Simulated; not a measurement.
# Magnetic order in a calculation of NaTiO₂

NaTiO₂ (space group R3̄m, No. 166). Collinear spins, r²SCAN+U. Red arrows stand for moments up, blue ones for moments down; the arrows' direction in space is only a way to draw them. Other atoms are drawn small. Thin lines mark a cell that repeats in the calculation.

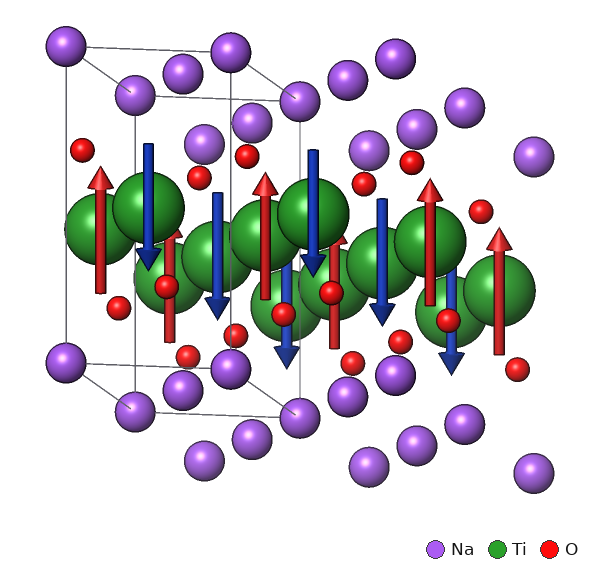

The Ti atoms carry 0.54 μB each, as the program attributes them to the atoms. Counted once each, as many moments point up as down, so the order is antiferromagnetic; the picture shows some atoms more than once. Seen from any one Ti atom, of the 6 Ti at 3.01 Å, 2 are parallel and 4 antiparallel; of the 6 Ti at 5.22 Å, 2 are parallel and 4 antiparallel; of the 6 Ti at 5.67 Å, 2 are parallel and 4 antiparallel. Whether this order is the lowest in energy takes runs of other orders to tell.

The run (SCF, r2SCAN+U, spin-polarised, NaTiO2, 8 atoms, k-mesh 12×6×12, cutoff 500 eV) took 2.1 min on 2 threads of Arm Neoverse V2, shared host.
